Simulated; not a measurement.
# LiCu2O2: parallel and opposed starts, part 3 of 5

Wanted: the moments of LiCu2O2 and the energy of each order that was tried.

Plane-wave spin-polarised DFT; first run at PBEsol with U = 6 eV on Cu d; each input names its own settings.

So far, largest site moment (μB): step 2 (order 1, typed as ferro ++++++++) 0.579; step 3 (order 2, typed as antiferro ++−−+−+−) 0.579.

### Step 4. Run 3 (antiferro +−−+−+−+)

Level of this step: PBEsol with U = 6 eV on Cu d; plane-wave spin-polarised DFT, collinear, default PAW files, self-consistent single point.

The density is converged from the given moments; the state reached depends on that start.

The shells start from the occupation matrices of the lowest run so far, in the hope that the orders share one orbital state.

input.yaml

```yaml
crystal:
  lattice:
    - [5.66531787, 0.0, 0.0]
    - [0.0, 2.84846908, 0.0]
    - [0.0, 0.0, 12.35734477]
  atoms:
    - { symbol: Li, position: [0.87084595, 0.75, 0.42806636] }
    - { symbol: Li, position: [0.12915405, 0.25, 0.57193364] }
    - { symbol: Li, position: [0.37084595, 0.75, 0.07193364] }
    - { symbol: Li, position: [0.62915405, 0.25, 0.92806636] }
    - { symbol: Cu, position: [0.62130295, 0.25, 0.59739208], spin: 1.0 }
    - { symbol: Cu, position: [0.12130295, 0.25, 0.90260792], spin: -1.0 }
    - { symbol: Cu, position: [0.87869705, 0.75, 0.09739208], spin: -1.0 }
    - { symbol: Cu, position: [0.62125199, 0.25, 0.24327919], spin: 1.0 }
    - { symbol: Cu, position: [0.37874801, 0.75, 0.75672081], spin: -1.0 }
    - { symbol: Cu, position: [0.12125199, 0.25, 0.25672081], spin: 1.0 }
    - { symbol: Cu, position: [0.87874801, 0.75, 0.74327919], spin: -1.0 }
    - { symbol: Cu, position: [0.37869705, 0.75, 0.40260792], spin: 1.0 }
    - { symbol: O, position: [0.38283404, 0.75, 0.60700474] }
    - { symbol: O, position: [0.11716596, 0.25, 0.10700474] }
    - { symbol: O, position: [0.88283404, 0.75, 0.89299526] }
    - { symbol: O, position: [0.63619375, 0.25, 0.0924948] }
    - { symbol: O, position: [0.36380625, 0.75, 0.9075052] }
    - { symbol: O, position: [0.13619375, 0.25, 0.4075052] }
    - { symbol: O, position: [0.61716596, 0.25, 0.39299526] }
    - { symbol: O, position: [0.86380625, 0.75, 0.5924948] }
magnetization:
  spin_polarized: true
kpoints:
  mp_grid: { grid: [6, 12, 4] }
hamiltonian:
  xc: pbesol
  hubbard:
    occupation_matrices:
      a4_more:
        matrix:
          - [0.9804, 0.0022, 0.0, -0.0009, 0.0]
          - [0.0022, 0.9977, 0.0, 0.0001, 0.0]
          - [0.0, 0.0, 0.998, 0.0, -0.0001]
          - [-0.0009, 0.0001, 0.0, 0.9979, 0.0]
          - [0.0, 0.0, -0.0001, 0.0, 0.9946]
      a4_less:
        matrix:
          - [0.977, 0.0026, 0.0, -0.0012, 0.0]
          - [0.0026, 0.9977, 0.0, 0.0001, 0.0]
          - [0.0, 0.0, 0.9955, 0.0, -0.0367]
          - [-0.0012, 0.0001, 0.0, 0.9979, 0.0]
          - [0.0, 0.0, -0.0367, 0.0, 0.4659]
      a5_more:
        matrix:
          - [0.9804, -0.0022, 0.0, -0.0009, 0.0]
          - [-0.0022, 0.9977, 0.0, -0.0001, 0.0]
          - [0.0, 0.0, 0.998, 0.0, 0.0001]
          - [-0.0009, -0.0001, 0.0, 0.9979, 0.0]
          - [0.0, 0.0, 0.0001, 0.0, 0.9946]
      a5_less:
        matrix:
          - [0.977, -0.0026, 0.0, -0.0012, 0.0]
          - [-0.0026, 0.9977, 0.0, -0.0001, 0.0]
          - [0.0, 0.0, 0.9955, 0.0, 0.0367]
          - [-0.0012, -0.0001, 0.0, 0.9979, 0.0]
          - [0.0, 0.0, 0.0367, 0.0, 0.4659]
      a6_more:
        matrix:
          - [0.9804, -0.0022, 0.0, -0.0009, 0.0]
          - [-0.0022, 0.9977, 0.0, -0.0001, 0.0]
          - [0.0, 0.0, 0.998, 0.0, 0.0001]
          - [-0.0009, -0.0001, 0.0, 0.9979, 0.0]
          - [0.0, 0.0, 0.0001, 0.0, 0.9946]
      a6_less:
        matrix:
          - [0.977, -0.0026, 0.0, -0.0012, 0.0]
          - [-0.0026, 0.9977, 0.0, -0.0001, 0.0]
          - [0.0, 0.0, 0.9955, 0.0, 0.0367]
          - [-0.0012, -0.0001, 0.0, 0.9979, 0.0]
          - [0.0, 0.0, 0.0367, 0.0, 0.4659]
      a7_more:
        matrix:
          - [0.9002, -0.0024, 0.0, -0.0003, 0.0]
          - [-0.0024, 0.9979, 0.0, -0.0001, 0.0]
          - [0.0, 0.0, 0.9979, 0.0, -0.0005]
          - [-0.0003, -0.0001, 0.0, 0.9951, 0.0]
          - [0.0, 0.0, -0.0005, 0.0, 0.9951]
      a7_less:
        matrix:
          - [0.8951, -0.0087, 0.0, -0.0006, 0.0]
          - [-0.0087, 0.9925, 0.0, -0.0003, 0.0]
          - [0.0, 0.0, 0.9929, 0.0, 0.0006]
          - [-0.0006, -0.0003, 0.0, 0.995, 0.0]
          - [0.0, 0.0, 0.0006, 0.0, 0.9949]
      a8_more:
        matrix:
          - [0.9002, -0.0024, 0.0, -0.0003, 0.0]
          - [-0.0024, 0.9979, 0.0, -0.0001, 0.0]
          - [0.0, 0.0, 0.9979, 0.0, -0.0005]
          - [-0.0003, -0.0001, 0.0, 0.9951, 0.0]
          - [0.0, 0.0, -0.0005, 0.0, 0.9951]
      a8_less:
        matrix:
          - [0.8951, -0.0087, 0.0, -0.0006, 0.0]
          - [-0.0087, 0.9925, 0.0, -0.0003, 0.0]
          - [0.0, 0.0, 0.9929, 0.0, 0.0006]
          - [-0.0006, -0.0003, 0.0, 0.995, 0.0]
          - [0.0, 0.0, 0.0006, 0.0, 0.9949]
      a9_more:
        matrix:
          - [0.9002, 0.0024, 0.0, -0.0003, 0.0]
          - [0.0024, 0.9979, 0.0, 0.0001, 0.0]
          - [0.0, 0.0, 0.9979, 0.0, 0.0005]
          - [-0.0003, 0.0001, 0.0, 0.9951, 0.0]
          - [0.0, 0.0, 0.0005, 0.0, 0.9951]
      a9_less:
        matrix:
          - [0.8951, 0.0087, 0.0, -0.0006, 0.0]
          - [0.0087, 0.9925, 0.0, 0.0003, 0.0]
          - [0.0, 0.0, 0.9929, 0.0, -0.0006]
          - [-0.0006, 0.0003, 0.0, 0.995, 0.0]
          - [0.0, 0.0, -0.0006, 0.0, 0.9949]
      a10_more:
        matrix:
          - [0.9002, 0.0024, 0.0, -0.0003, 0.0]
          - [0.0024, 0.9979, 0.0, 0.0001, 0.0]
          - [0.0, 0.0, 0.9979, 0.0, 0.0005]
          - [-0.0003, 0.0001, 0.0, 0.9951, 0.0]
          - [0.0, 0.0, 0.0005, 0.0, 0.9951]
      a10_less:
        matrix:
          - [0.8951, 0.0087, 0.0, -0.0006, 0.0]
          - [0.0087, 0.9925, 0.0, 0.0003, 0.0]
          - [0.0, 0.0, 0.9929, 0.0, -0.0006]
          - [-0.0006, 0.0003, 0.0, 0.995, 0.0]
          - [0.0, 0.0, -0.0006, 0.0, 0.9949]
      a11_more:
        matrix:
          - [0.9804, 0.0022, 0.0, -0.0009, 0.0]
          - [0.0022, 0.9977, 0.0, 0.0001, 0.0]
          - [0.0, 0.0, 0.998, 0.0, -0.0001]
          - [-0.0009, 0.0001, 0.0, 0.9979, 0.0]
          - [0.0, 0.0, -0.0001, 0.0, 0.9946]
      a11_less:
        matrix:
          - [0.977, 0.0026, 0.0, -0.0012, 0.0]
          - [0.0026, 0.9977, 0.0, 0.0001, 0.0]
          - [0.0, 0.0, 0.9955, 0.0, -0.0367]
          - [-0.0012, 0.0001, 0.0, 0.9979, 0.0]
          - [0.0, 0.0, -0.0367, 0.0, 0.4659]
    sites:
      - { site: 4, l: d, u_eff: 6.0, starting_ns: [{ spin: up, occupation_matrix: a4_more }, { spin: down, occupation_matrix: a4_less }] }
      - { site: 5, l: d, u_eff: 6.0, starting_ns: [{ spin: up, occupation_matrix: a5_less }, { spin: down, occupation_matrix: a5_more }] }
      - { site: 6, l: d, u_eff: 6.0, starting_ns: [{ spin: up, occupation_matrix: a6_less }, { spin: down, occupation_matrix: a6_more }] }
      - { site: 7, l: d, u_eff: 6.0, starting_ns: [{ spin: up, occupation_matrix: a7_more }, { spin: down, occupation_matrix: a7_less }] }
      - { site: 8, l: d, u_eff: 6.0, starting_ns: [{ spin: up, occupation_matrix: a8_less }, { spin: down, occupation_matrix: a8_more }] }
      - { site: 9, l: d, u_eff: 6.0, starting_ns: [{ spin: up, occupation_matrix: a9_more }, { spin: down, occupation_matrix: a9_less }] }
      - { site: 10, l: d, u_eff: 6.0, starting_ns: [{ spin: up, occupation_matrix: a10_less }, { spin: down, occupation_matrix: a10_more }] }
      - { site: 11, l: d, u_eff: 6.0, starting_ns: [{ spin: up, occupation_matrix: a11_more }, { spin: down, occupation_matrix: a11_less }] }
scf:
  occupations: { method: fermi_dirac, width: 0.05 }
  lower_state_search: "off"
checkpoint:
  write: ground.run
  compress: false
  write_wavefunctions: false
  write_every: 100000
```

On the command line:

```bash
dft run input.yaml --threads 32 --pin off --max-ram 92160MiB --backend cuda --events-out ev --progress --plain --runs-dir out --max-vram 78GiB
```

Numbers of over 12 decimals in the logs are rounded to 6 here.

Log:

```text
[...]
GPU FFT provider: cuFFT
GPU libraries: cuBLAS 13.8.1, cuFFT 12.4.0, cuSOLVER 12.3.2
[...]
Crystal: 20 atoms, lattice volume = 199.416 Å³
Basis set: ecut = 420 eV, 3927 PW (Γ)
Bands: 132, of which v1, the nominal top of the filled ones, is band 106 counted from 1 (105 counted from 0)
Symmetry: 2 space group operations
[...]
Free energy (F): -58000.618277 eV
[...]
Internal energy: -58000.618268 eV  (E = F + TS)
E sigma→0 (E₀):  -58000.618273 eV
Entropy (-TS):   -0.000009 eV (-0.000 meV/atom)
Fermi energy:    10.016748 eV
[...]
--- Specified on-site occupations, and those of the state reported ---
  electrons in the specified blocks: 76.6368 specified, 76.6511 found
[...]
and 8 further, of a largest change up to 0.0007
Occupation matrices written to <dir>
[key lines of the parts left out:]
SCF converged after 17 iterations
Magnetization: 0.0000 μB (106.0000 up, 106.0000 down)
```

The job ended after 8.8 s (1 × NVIDIA GB200 with 32 threads of Arm Neoverse V2, shared host; peak memory 1.7 GiB; 2.4 min of CPU time).

Site moment by atom:

| atom | site moment (μB) |
| --- | --- |
| Li1 | 0.007 |
| Li2 | 0.007 |
| Li3 | -0.007 |
| Li4 | -0.007 |
| Cu5 | 0.579 |
| Cu6 | -0.579 |
| Cu7 | -0.579 |
| Cu8 | 0.001 |
| Cu9 | 0.001 |
| Cu10 | -0.001 |
| Cu11 | -0.001 |
| Cu12 | 0.579 |
| O13 | 0.186 |
| O14 | -0.186 |
| O15 | -0.186 |
| O16 | -0.181 |
| O17 | -0.181 |
| O18 | 0.181 |
| O19 | 0.186 |
| O20 | 0.181 |

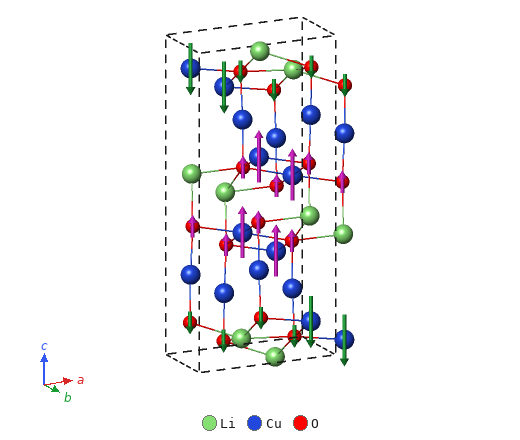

Site moment as arrows, the longest 0.579 μB. Up and down stand for the sign. Arrows give size and sign along the axis of quantisation, drawn up and down the page. Each arrow also spans its atom, so small moments look longer than they are. The two directions have two colours. 1×2×1 cells are drawn.

The run ends antiferromagnetic, with moments up to 0.579 μB; some typed moments fell under 0.15 μB, 0.117 meV an atom below the first run in free energy.

### Step 5. Start 4: antiferro ++−−−++−

The density is converged from the given moments; the state reached depends on that start.

The shells start from the occupation matrices of the lowest run so far, in the hope that the orders share one orbital state.

Edit input.yaml of step 4 so:

```diff
@@ -11,9 +11,9 @@
     - { symbol: Cu, position: [0.62130295, 0.25, 0.59739208], spin: 1.0 }
-    - { symbol: Cu, position: [0.12130295, 0.25, 0.90260792], spin: -1.0 }
+    - { symbol: Cu, position: [0.12130295, 0.25, 0.90260792], spin: 1.0 }
     - { symbol: Cu, position: [0.87869705, 0.75, 0.09739208], spin: -1.0 }
-    - { symbol: Cu, position: [0.62125199, 0.25, 0.24327919], spin: 1.0 }
+    - { symbol: Cu, position: [0.62125199, 0.25, 0.24327919], spin: -1.0 }
     - { symbol: Cu, position: [0.37874801, 0.75, 0.75672081], spin: -1.0 }
     - { symbol: Cu, position: [0.12125199, 0.25, 0.25672081], spin: 1.0 }
-    - { symbol: Cu, position: [0.87874801, 0.75, 0.74327919], spin: -1.0 }
-    - { symbol: Cu, position: [0.37869705, 0.75, 0.40260792], spin: 1.0 }
+    - { symbol: Cu, position: [0.87874801, 0.75, 0.74327919], spin: 1.0 }
+    - { symbol: Cu, position: [0.37869705, 0.75, 0.40260792], spin: -1.0 }
     - { symbol: O, position: [0.38283404, 0.75, 0.60700474] }
@@ -148,9 +148,9 @@
       - { site: 4, l: d, u_eff: 6.0, starting_ns: [{ spin: up, occupation_matrix: a4_more }, { spin: down, occupation_matrix: a4_less }] }
-      - { site: 5, l: d, u_eff: 6.0, starting_ns: [{ spin: up, occupation_matrix: a5_less }, { spin: down, occupation_matrix: a5_more }] }
+      - { site: 5, l: d, u_eff: 6.0, starting_ns: [{ spin: up, occupation_matrix: a5_more }, { spin: down, occupation_matrix: a5_less }] }
       - { site: 6, l: d, u_eff: 6.0, starting_ns: [{ spin: up, occupation_matrix: a6_less }, { spin: down, occupation_matrix: a6_more }] }
-      - { site: 7, l: d, u_eff: 6.0, starting_ns: [{ spin: up, occupation_matrix: a7_more }, { spin: down, occupation_matrix: a7_less }] }
+      - { site: 7, l: d, u_eff: 6.0, starting_ns: [{ spin: up, occupation_matrix: a7_less }, { spin: down, occupation_matrix: a7_more }] }
       - { site: 8, l: d, u_eff: 6.0, starting_ns: [{ spin: up, occupation_matrix: a8_less }, { spin: down, occupation_matrix: a8_more }] }
       - { site: 9, l: d, u_eff: 6.0, starting_ns: [{ spin: up, occupation_matrix: a9_more }, { spin: down, occupation_matrix: a9_less }] }
-      - { site: 10, l: d, u_eff: 6.0, starting_ns: [{ spin: up, occupation_matrix: a10_less }, { spin: down, occupation_matrix: a10_more }] }
-      - { site: 11, l: d, u_eff: 6.0, starting_ns: [{ spin: up, occupation_matrix: a11_more }, { spin: down, occupation_matrix: a11_less }] }
+      - { site: 10, l: d, u_eff: 6.0, starting_ns: [{ spin: up, occupation_matrix: a10_more }, { spin: down, occupation_matrix: a10_less }] }
+      - { site: 11, l: d, u_eff: 6.0, starting_ns: [{ spin: up, occupation_matrix: a11_less }, { spin: down, occupation_matrix: a11_more }] }
 scf:
```

Log:

```text
[...]
GPU FFT provider: cuFFT
GPU libraries: cuBLAS 13.8.1, cuFFT 12.4.0, cuSOLVER 12.3.2
[...]
Crystal: 20 atoms, lattice volume = 199.416 Å³
Basis set: ecut = 420 eV, 3927 PW (Γ)
Bands: 132, of which v1, the nominal top of the filled ones, is band 106 counted from 1 (105 counted from 0)
Symmetry: 2 space group operations
[...]
Free energy (F): -58000.618484 eV
[...]
Internal energy: -58000.618468 eV  (E = F + TS)
E sigma→0 (E₀):  -58000.618476 eV
Entropy (-TS):   -0.000015 eV (-0.001 meV/atom)
Fermi energy:    10.090106 eV
[...]
--- Specified on-site occupations, and those of the state reported ---
  electrons in the specified blocks: 76.6368 specified, 76.6507 found
[...]
and 8 further, of a largest change up to 0.0005
Occupation matrices written to <dir>
[key lines of the parts left out:]
SCF converged after 17 iterations
Magnetization: -0.0000 μB (106.0000 up, 106.0000 down)
```

Elapsed: 9.2 s, on 1 × NVIDIA GB200 with 32 threads; peak memory 1.7 GiB; 2.4 min of CPU time.

The run ends antiferromagnetic, with moments up to 0.579 μB; some typed moments fell under 0.15 μB, 0.127 meV an atom below the first run in free energy.

(Continued in part 4 of 5.)

[Logs and program files are shortened in this print: banners, set-up blocks, solver, clock and traceback lines can be left out without a mark of their own.]

[Logs are printed without paths, hosts, clocks, repeated set-up lines and the standing remarks that a program may print on its own settings, such as how far it seeks lower states.]

[Hosts, paths, dates, database ids (printed as entryN), source tags and the programs' standing remarks are cut or masked in the printed files.]

[Where a cell is said to come from a database of computed structures, the database is the Materials Project.]
